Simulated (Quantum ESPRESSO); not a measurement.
Band-structure run of SiO₂ (part 1 of 2)

The run: band-structure run of SiO₂ (P3₂21, 9 atoms in the cell). Method and program: Kohn-Sham DFT of a periodic cell, LDA, JTH 2.0 LDA, no spin polarisation (Quantum ESPRESSO 7.5).

The structure derives from a Materials Project entry. The geometry was changed: volume scaled by 1.08.

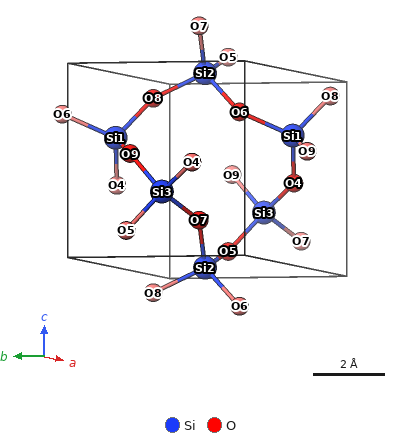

Fig. 1: The input geometry (ball-and-stick view of the cell of the calculation, seen at an oblique angle; neighbours outside the cell are drawn fainter; atoms are numbered from 1 in the order of the input). An atom can appear more than once, as a periodic image.

## Results in brief

| quantity | value |
| --- | --- |
| outcome | converged |
| space group (tolerance 0.01 Å) | P3₂21 (154) |
| electrons treated | 48 |
| free energy | −5160.9833 eV |
| Fermi energy | 5.670 eV |
| gap on the k-point mesh | 5.10 eV |
| gap on the band path | 5.10 eV |
| pressure | −17.01 GPa |
| largest force (length of the vector) | 0.888 eV/Å |
| hardware | 1 thread of AMD EPYC (Zen 3), 24 GiB of memory available, shared host |
| wall time | 3.4 min |
| peak memory | 0.14 GiB |

Settings chosen away from the usual ones: width set to 0.025 (from 0.05). Further notes kept with the run: eigenvalues not converged. Notes on the run: negative rho. The cell is under a tension of 17.0 GPa at this level, so it is not at its equilibrium volume.

## The input
```
&CONTROL
  calculation = 'scf'
  prefix = 'pwscf'
  outdir = './tmp'
  pseudo_dir = './pseudo'
  tprnfor = .true.
  tstress = .true.
  disk_io = 'low'
/
&SYSTEM
  ibrav = 0
  nat = 9
  ntyp = 2
  ecutwfc = 36
  ecutrho = 216
  nbnd = 33
  occupations = 'smearing'
  smearing = 'fd'
  degauss = 0.00183747
/
&ELECTRONS
  conv_thr = 1.8d-09
  electron_maxstep = 120
  mixing_beta = 0.5
/
ATOMIC_SPECIES
Si    28.0850 Si.LDA_PW-JTH.UPF
O     15.9990 O.LDA_PW-JTH.UPF
CELL_PARAMETERS angstrom
   5.0443173547    0.0000000000    0.0000000000
  -2.5221586773    4.3685069739    0.0000000000
   0.0000000000    0.0000000000    5.5727691174
ATOMIC_POSITIONS angstrom
Si     2.3647670474    0.0000000000    3.7151794118
Si     1.3397751537    2.3205586368    0.0000000000
Si    -1.1823835237    2.0479483371    1.8575897056
O      3.3250657477    0.6314168337    2.5198969686
O      2.8349614625    2.5638829899    0.6623072630
O      1.4064488218    1.1732071503    4.3774866742
O      0.3128027852    1.8046239840    1.1952824432
O      0.8029070704    3.7370901402    4.9104618544
O     -1.1157098555    3.1952998236    3.0528721488
K_POINTS automatic
6 6 5 0 0 0
```

## File bands.in
```
&CONTROL
  calculation = 'bands'
  prefix = 'pwscf'
  outdir = './tmp'
  pseudo_dir = './pseudo'
  disk_io = 'low'
  verbosity = 'high'
/
&SYSTEM
  ibrav = 0
  nat = 9
  ntyp = 2
  ecutwfc = 36
  ecutrho = 216
  nbnd = 33
  occupations = 'smearing'
  smearing = 'fd'
  degauss = 0.00183747
/
&ELECTRONS
  conv_thr = 1d-08
  electron_maxstep = 120
  mixing_beta = 0.5
  diago_full_acc = .true.
/
ATOMIC_SPECIES
Si    28.0850 Si.LDA_PW-JTH.UPF
O     15.9990 O.LDA_PW-JTH.UPF
CELL_PARAMETERS angstrom
   5.0443173547    0.0000000000    0.0000000000
  -2.5221586773    4.3685069739    0.0000000000
   0.0000000000    0.0000000000    5.5727691174
ATOMIC_POSITIONS angstrom
Si     2.3647670474    0.0000000000    3.7151794118
Si     1.3397751537    2.3205586368    0.0000000000
Si    -1.1823835237    2.0479483371    1.8575897056
O      3.3250657477    0.6314168337    2.5198969686
O      2.8349614625    2.5638829899    0.6623072630
O      1.4064488218    1.1732071503    4.3774866742
O      0.3128027852    1.8046239840    1.1952824432
O      0.8029070704    3.7370901402    4.9104618544
O     -1.1157098555    3.1952998236    3.0528721488
K_POINTS crystal
60
 0.0000000000  0.0000000000  0.0000000000 1
 0.0714285714  0.0000000000  0.0000000000 1
 0.1428571429  0.0000000000  0.0000000000 1
 0.2142857143  0.0000000000  0.0000000000 1
 0.2857142857  0.0000000000  0.0000000000 1
 0.3571428571  0.0000000000  0.0000000000 1
 0.4285714286  0.0000000000  0.0000000000 1
 0.5000000000  0.0000000000  0.0000000000 1
 0.4444444444  0.1111111111  0.0000000000 1
 0.3888888889  0.2222222222  0.0000000000 1
 0.3333333333  0.3333333333  0.0000000000 1
 0.2916666667  0.2916666667  0.0000000000 1
 0.2500000000  0.2500000000  0.0000000000 1
 0.2083333333  0.2083333333  0.0000000000 1
 0.1666666667  0.1666666667  0.0000000000 1
 0.1250000000  0.1250000000  0.0000000000 1
 0.0833333333  0.0833333333  0.0000000000 1
 0.0416666667  0.0416666667  0.0000000000 1
 0.0000000000  0.0000000000  0.0000000000 1
 0.0000000000  0.0000000000  0.1000000000 1
 0.0000000000  0.0000000000  0.2000000000 1
 0.0000000000  0.0000000000  0.3000000000 1
 0.0000000000  0.0000000000  0.4000000000 1
 0.0000000000  0.0000000000  0.5000000000 1
 0.0625000000  0.0000000000  0.5000000000 1
 0.1250000000  0.0000000000  0.5000000000 1
 0.1875000000  0.0000000000  0.5000000000 1
 0.2500000000  0.0000000000  0.5000000000 1
 0.3125000000  0.0000000000  0.5000000000 1
 0.3750000000  0.0000000000  0.5000000000 1
 0.4375000000  0.0000000000  0.5000000000 1
 0.5000000000  0.0000000000  0.5000000000 1
 0.4583333333  0.0833333333  0.5000000000 1
 0.4166666667  0.1666666667  0.5000000000 1
 0.3750000000  0.2500000000  0.5000000000 1
 0.3333333333  0.3333333333  0.5000000000 1
 0.3000000000  0.3000000000  0.5000000000 1
 0.2666666667  0.2666666667  0.5000000000 1
 0.2333333333  0.2333333333  0.5000000000 1
 0.2000000000  0.2000000000  0.5000000000 1
 0.1666666667  0.1666666667  0.5000000000 1
 0.1333333333  0.1333333333  0.5000000000 1
 0.1000000000  0.1000000000  0.5000000000 1
 0.0666666667  0.0666666667  0.5000000000 1
 0.0333333333  0.0333333333  0.5000000000 1
 0.0000000000  0.0000000000  0.5000000000 1
 0.5000000000  0.0000000000  0.5000000000 1
 0.5000000000  0.0000000000  0.4166666667 1
 0.5000000000  0.0000000000  0.3333333333 1
 0.5000000000  0.0000000000  0.2500000000 1
 0.5000000000  0.0000000000  0.1666666667 1
 0.5000000000  0.0000000000  0.0833333333 1
 0.5000000000  0.0000000000  0.0000000000 1
 0.3333333333  0.3333333333  0.0000000000 1
 0.3333333333  0.3333333333  0.0833333333 1
 0.3333333333  0.3333333333  0.1666666667 1
 0.3333333333  0.3333333333  0.2500000000 1
 0.3333333333  0.3333333333  0.3333333333 1
 0.3333333333  0.3333333333  0.4166666667 1
 0.3333333333  0.3333333333  0.5000000000 1
```

Launch command:
```bash
OMP_NUM_THREADS=1 pw.x -in pw.in > pw.out
OMP_NUM_THREADS=1 pw.x -in bands.in > bands.out
```

## What the program printed
```
This program is part of the open-source Quantum ESPRESSO suite
     for quantum simulation of materials; please cite
         "P. Giannozzi et al., J. Phys.:Condens. Matter 21 395502 (2009);
         "P. Giannozzi et al., J. Phys.:Condens. Matter 29 465901 (2017);
         "P. Giannozzi et al., J. Chem. Phys. 152 154105 (2020);
          URL
     in publications or presentations arising from this work. More details at

     file Si.LDA_PW-JTH.UPF: wavefunction(s)  0S 0P renormalized
     file O.LDA_PW-JTH.UPF: wavefunction(s)  0S 2P 0P renormalized
     Message from routine setup:
     using ibrav=0 with symmetry is DISCOURAGED, use correct ibrav instead

     G-vector sticks info
     --------------------
     sticks:   dense  smooth     PW     G-vecs:    dense   smooth      PW
     Sum        1357     913    253                44353    24161    3825

     Using Slab Decomposition

     bravais-lattice index     =            0
     lattice parameter (alat)  =       9.5324  a.u.
     unit-cell volume          =     828.7110 (a.u.)^3
     number of atoms/cell      =            9
     number of atomic types    =            2
     number of electrons       =        48.00
     number of Kohn-Sham states=           33
     kinetic-energy cutoff     =      36.0000  Ry
     charge density cutoff     =     216.0000  Ry
     scf convergence threshold =      1.8E-09
     mixing beta               =       0.5000
     number of iterations used =            8  plain     mixing
     Exchange-correlation= SLA PW NOGX NOGC
                           (   1   4   0   0   0   0   0)

     celldm(1)=   9.532378  celldm(2)=   0.000000  celldm(3)=   0.000000
     celldm(4)=   0.000000  celldm(5)=   0.000000  celldm(6)=   0.000000

     crystal axes: (cart. coord. in units of alat)
               a(1) = (   1.000000   0.000000   0.000000 )
               a(2) = (  -0.500000   0.866025   0.000000 )
               a(3) = (   0.000000   0.000000   1.104762 )

     reciprocal axes: (cart. coord. in units 2 pi/alat)
               b(1) = (  1.000000  0.577350 -0.000000 )
               b(2) = (  0.000000  1.154701  0.000000 )
               b(3) = (  0.000000 -0.000000  0.905173 )

     PseudoPot. # 1 for Si read from file:
     Si.LDA_PW-JTH.UPF
     Pseudo is Projector augmented-wave + core cor, Zval =  4.0
     Generated using ATOMPAW code
     Shape of augmentation charge: BESSEL
     Using radial grid of  988 points,  4 beta functions with:
                l(1) =   0
                l(2) =   0
                l(3) =   1
                l(4) =   1
     Q(r) pseudized with 0 coefficients

     PseudoPot. # 2 for O  read from file:
     O.LDA_PW-JTH.UPF
     Pseudo is Projector augmented-wave + core cor, Zval =  6.0
     Generated using ATOMPAW code
     Shape of augmentation charge: SINC**2
     Using radial grid of  943 points,  4 beta functions with:
                l(1) =   0
                l(2) =   0
                l(3) =   1
                l(4) =   1
     Q(r) pseudized with 0 coefficients

     atomic species   valence    mass     pseudopotential
     Si                4.00    28.08500     Si( 1.00)
     O                 6.00    15.99900     O ( 1.00)

      6 Sym. Ops. (no inversion) found ( 4 have fractional translation)

   Cartesian axes

     site n.     atom                  positions (alat units)
         1        Si     tau(   1) = (   0.4687982   0.0000000   0.7365079  )
         2        Si     tau(   2) = (   0.2656009   0.4600342   0.0000000  )
         3        Si     tau(   3) = (  -0.2343991   0.4059912   0.3682539  )
         4        O      tau(   4) = (   0.6591706   0.1251739   0.4995516  )
         5        O      tau(   5) = (   0.5620109   0.5082715   0.1312977  )
         6        O      tau(   6) = (   0.2788185   0.2325800   0.8678056  )
         7        O      tau(   7) = (   0.0620109   0.3577539   0.2369562  )
         8        O      tau(   8) = (   0.1591706   0.7408515   0.9734641  )
         9        O      tau(   9) = (  -0.2211815   0.6334454   0.6052102  )

     number of k points=    27  Fermi-Dirac smearing, width (Ry)=  0.0018
                       cart. coord. in units 2pi/alat
        k(    1) = (   0.0000000   0.0000000   0.0000000), wk =   0.0111111
        k(    2) = (   0.0000000   0.0000000   0.1810345), wk =   0.0222222
        k(    3) = (   0.0000000   0.0000000   0.3620690), wk =   0.0222222
        k(    4) = (   0.0000000   0.1924501   0.0000000), wk =   0.0666667
        k(    5) = (   0.0000000   0.1924501   0.1810345), wk =   0.0666667
        k(    6) = (   0.0000000   0.1924501   0.3620690), wk =   0.0666667
        k(    7) = (   0.0000000   0.3849002   0.0000000), wk =   0.0666667
        k(    8) = (   0.0000000   0.3849002   0.1810345), wk =   0.0666667
        k(    9) = (   0.0000000   0.3849002   0.3620690), wk =   0.0666667
        k(   10) = (   0.0000000  -0.5773503   0.0000000), wk =   0.0333333
        k(   11) = (   0.0000000  -0.5773503   0.1810345), wk =   0.0666667
        k(   12) = (   0.0000000  -0.5773503   0.3620690), wk =   0.0666667
        k(   13) = (   0.1666667   0.2886751   0.0000000), wk =   0.0666667
        k(   14) = (   0.1666667   0.2886751   0.1810345), wk =   0.1333333
        k(   15) = (   0.1666667   0.2886751   0.3620690), wk =   0.1333333
        k(   16) = (   0.1666667   0.4811252   0.0000000), wk =   0.1333333
        k(   17) = (   0.1666667   0.4811252   0.1810345), wk =   0.1333333
        k(   18) = (   0.1666667   0.4811252   0.3620690), wk =   0.1333333
        k(   19) = (   0.3333333   0.5773503   0.0000000), wk =   0.0222222
        k(   20) = (   0.3333333   0.5773503   0.1810345), wk =   0.0444444
        k(   21) = (   0.3333333   0.5773503   0.3620690), wk =   0.0444444
        k(   22) = (   0.0000000   0.1924501  -0.1810345), wk =   0.0666667
        k(   23) = (   0.0000000   0.1924501  -0.3620690), wk =   0.0666667
        k(   24) = (   0.0000000   0.3849002  -0.1810345), wk =   0.0666667
        k(   25) = (   0.0000000   0.3849002  -0.3620690), wk =   0.0666667
        k(   26) = (  -0.1666667   0.4811252  -0.1810345), wk =   0.1333333
        k(   27) = (  -0.1666667   0.4811252  -0.3620690), wk =   0.1333333

     Dense  grid:    44353 G-vectors     FFT dimensions: (  45,  45,  54)

     Smooth grid:    24161 G-vectors     FFT dimensions: (  40,  40,  45)

     Check: negative core charge=   -0.000009

     Initial potential from superposition of free atoms

     starting charge      47.9985, renormalised to      48.0000

     negative rho (up, down):  1.680E-02 0.000E+00
     Starting wfcs are   72 randomized atomic wfcs

     Self-consistent Calculation

     iteration #  1     ecut=    36.00 Ry     beta= 0.50
     Davidson diagonalization with overlap
     ethr =  1.00E-02,  avg # of iterations =  3.3

     negative rho (up, down):  1.253E-02 0.000E+00

     total energy              =    -378.62598309 Ry
     estimated scf accuracy    <       2.19408844 Ry

     iteration #  2     ecut=    36.00 Ry     beta= 0.50
     Davidson diagonalization with overlap
     ethr =  4.57E-03,  avg # of iterations =  2.0

     negative rho (up, down):  1.295E-02 0.000E+00

     total energy              =    -379.28312598 Ry
     estimated scf accuracy    <       0.32244073 Ry

     iteration #  3     ecut=    36.00 Ry     beta= 0.50
     Davidson diagonalization with overlap
     ethr =  6.72E-04,  avg # of iterations =  4.8

     negative rho (up, down):  1.269E-02 0.000E+00

     total energy              =    -379.32262440 Ry
     estimated scf accuracy    <       0.01890077 Ry

     iteration #  4     ecut=    36.00 Ry     beta= 0.50
     Davidson diagonalization with overlap
     ethr =  3.94E-05,  avg # of iterations =  7.8

     negative rho (up, down):  1.260E-02 0.000E+00

     total energy              =    -379.32477358 Ry
     estimated scf accuracy    <       0.00551815 Ry

     iteration #  5     ecut=    36.00 Ry     beta= 0.50
     Davidson diagonalization with overlap
     ethr =  1.15E-05,  avg # of iterations =  2.6

     negative rho (up, down):  1.257E-02 0.000E+00

     total energy              =    -379.32514103 Ry
     estimated scf accuracy    <       0.00042296 Ry

     iteration #  6     ecut=    36.00 Ry     beta= 0.50
     Davidson diagonalization with overlap
     ethr =  8.81E-07,  avg # of iterations =  5.1

     negative rho (up, down):  1.258E-02 0.000E+00

     total energy              =    -379.32525502 Ry
     estimated scf accuracy    <       0.00000451 Ry

     iteration #  7     ecut=    36.00 Ry     beta= 0.50
     Davidson diagonalization with overlap
     ethr =  9.39E-09,  avg # of iterations = 10.7

     negative rho (up, down):  1.258E-02 0.000E+00

     total energy              =    -379.32527864 Ry
     estimated scf accuracy    <       0.00000098 Ry

     iteration #  8     ecut=    36.00 Ry     beta= 0.50
     Davidson diagonalization with overlap
     ethr =  2.05E-09,  avg # of iterations =  2.7

     negative rho (up, down):  1.258E-02 0.000E+00

     total energy              =    -379.32527871 Ry
     estimated scf accuracy    <       0.00000019 Ry

     iteration #  9     ecut=    36.00 Ry     beta= 0.50
     Davidson diagonalization with overlap
     ethr =  3.95E-10,  avg # of iterations =  3.7

     negative rho (up, down):  1.259E-02 0.000E+00

     total energy              =    -379.32527874 Ry
     estimated scf accuracy    <       0.00000001 Ry

     iteration # 10     ecut=    36.00 Ry     beta= 0.50
     Davidson diagonalization with overlap
     ethr =  2.35E-11,  avg # of iterations =  4.6

     negative rho (up, down):  1.259E-02 0.000E+00

     End of self-consistent calculation

          k = 0.0000 0.0000 0.0000 (  3015 PWs)   bands (ev):
```
